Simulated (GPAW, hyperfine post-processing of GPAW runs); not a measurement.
# Reading the 1H spectrum of Mn(OH)2

Calculated values: DFT, revPBE+U, plane-wave PAW, GPAW setups, collinear spin, scalar-relativistic (GPAW), contact and point-dipole shifts scaled to 340 K with Θ = 0 K (a pure Curie law); spin-only moments, above the ordering temperature.

```
Mn O H
1.0
    -5.74111    3.31717    0.00000
    -2.87056   -1.65859    0.00000
    -0.00867    0.00000    4.62649
Mn O H
2 4 4
Direct
  0.04355 0.08710 0.02226
  0.54355 0.08710 0.02226
  0.37730 0.75459 0.79023
  0.87730 0.75459 0.79023
  0.21037 0.42074 0.25387
  0.71037 0.42074 0.25387
  0.37783 0.75566 0.58113
  0.87783 0.75566 0.58113
  0.21066 0.42131 0.46290
  0.71066 0.42131 0.46290
```

1H MAS at 2.35 T (100.1 MHz), 40 kHz, 340 K; contact and dipolar shift alone, no orbital or quadrupolar part; lines under 1.5 % of the strongest are left out. Lines of the NMR spectrum (strongest = 100):

```
position (ppm)  intensity
        -977.0        5.2
        -577.2         26
        -177.5         89
         222.3        100
         622.1         58
        1021.9         22
        1421.6         35
        1821.4         41
        2221.2         18
        2620.9         40
        3020.7         28
        3420.5         18
        3820.3        7.6
        4220.0        2.7
```

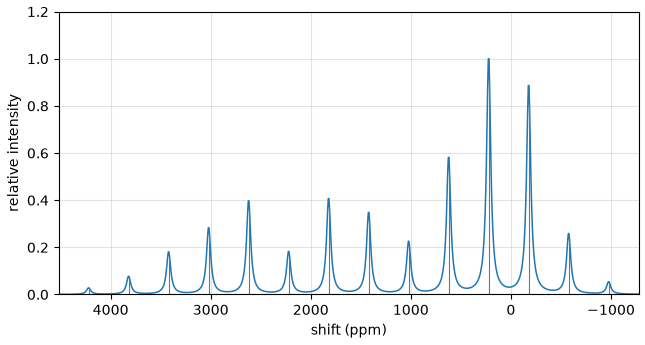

The NMR spectrum, broadened with Lorentzians of width 50 ppm; bars mark the lines.

**Question.** Which lines are isotropic ones rather than spinning sidebands, and which H atoms give them?

Sidebands are spaced by 400 ppm (the spinning rate over the resonance of 100.1 MHz). An isotropic line need not be the tallest: it is the area-weighted centre of its own family of sidebands, and the one that stays put when the rate is changed. Isotropic shifts: 1022 ppm for atom 7 and the 3 atoms equivalent to it (3 Mn through links of 119° (3)), reduced anisotropy 2806 ppm.

Run time: 1.7 min on 4 MPI ranks of Arm Neoverse V1, shared host (GPAW, SCF, revPBE+U, spin-polarised, MnH2O2, 10 atoms, k-mesh 4×7×4, cutoff 500 eV).

[Logs are printed without paths, hosts, clocks, repeated set-up lines and the standing remarks that a program may print on its own settings, such as how far it seeks lower states.]

[Hosts, paths, dates, database ids (printed as entryN), source tags and the programs' standing remarks are cut or masked in the printed files.]
